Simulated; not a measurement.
**Single-point calculation of CH8Si2**

The run: single-point calculation of CH8Si2. Method and program: RKS BHLYP-D4/def2-TZVPP.

The geometry comes from this level: PBE0-D4/def2-TZVP.

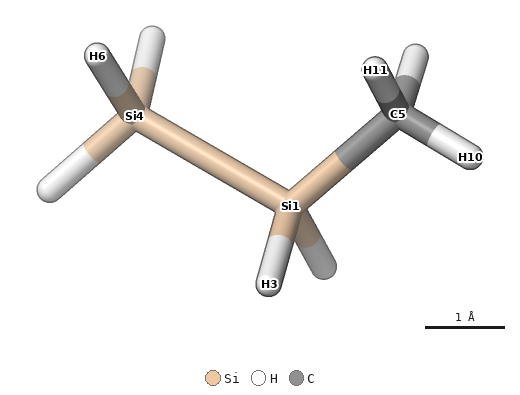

Figure 1. The structure (stick view, seen at a tilt; atoms are numbered from 1 in the order of the input). Bond lengths as drawn: C–H 1.09 Å, C–Si 1.88 Å, H–Si 1.49 Å and Si–Si 2.34 Å.

### Input
```yaml
crystal:
  periodic: [false, false, false]
  atoms:
    - {symbol: Si, position_ang: [-0.785398, -0.611779, 0.140241]}
    - {symbol: H, position_ang: [-2.084005, -1.207185, -0.285625]}
    - {symbol: H, position_ang: [-0.611135, -0.912236, 1.589944]}
    - {symbol: Si, position_ang: [-0.894474, 1.709854, -0.136988]}
    - {symbol: C, position_ang: [0.623974, -1.357800, -0.849218]}
    - {symbol: H, position_ang: [0.375458, 2.349886, 0.306154]}
    - {symbol: H, position_ang: [-2.012573, 2.291447, 0.654452]}
    - {symbol: H, position_ang: [-1.106201, 2.054647, -1.570485]}
    - {symbol: H, position_ang: [0.498292, -1.156408, -1.915251]}
    - {symbol: H, position_ang: [0.663342, -2.440328, -0.709225]}
    - {symbol: H, position_ang: [1.582308, -0.938555, -0.535156]}
basis:
  gaussian: {orbitals: def2-TZVPP}
hamiltonian: {xc: {name: BHLYP}, dispersion: d4}
```

Launch command:
```bash
dft run in.yaml --threads 8 --pin off --events-out ev --progress --plain --max-ram 19148MiB
```

### Log
```
Functional definition: BHLYP
  name "BHLYP"
  cite "Becke, J. Chem. Phys. 98, 1372 (1993) doi:10.1063/1.464304"
  cite "Becke, Phys. Rev. A 38, 3098 (1988) doi:10.1103/PhysRevA.38.3098"
  cite "Lee, Yang & Parr, Phys. Rev. B 37, 785 (1988) doi:10.1103/PhysRevB.37.785"
  parameter a = 0.5
  exchange = (1 - a)*b88_x + a*exact_x
  correlation = lyp_c
1313 factors; their error is unknown
mean field evaluation 1: about -16919.3744 eV, gradient 3.9e1 eV
mean field evaluation 2: about -16920.1544 eV, gradient 3.3e1 eV
mean field evaluation 4: about -16922.8347 eV, gradient 6.0e-1 eV
mean field evaluation 8: about -16922.9315 eV, gradient 1.4e-2 eV
mean field -16922.93148543 eV, -621.9062613147 hartree, gradient 1.3e-5 eV, S^2 0.000000; 0 other end points of the search recorded, 0 dependent functions left out
reference -16922.93168499 eV, -621.9062686481 hartree; 21, 21 occupied and 206, 206 virtual orbitals, 1313 factors
Total energy: -16923.19372768 eV, -621.9158985396 hartree
```

### Results in brief

```csv
quantity,value
outcome,converged
total energy,−16923.1937 eV
mean-field energy,−16922.9317 eV
dispersion energy,−0.2620 eV
SCF solution under orbital rotations,stable
hardware,"8 threads of Intel Xeon, 31 GiB of memory available, shared host"
wall time,0.6 s (CPU time 3.5 s)
peak memory,0.6 GiB
```
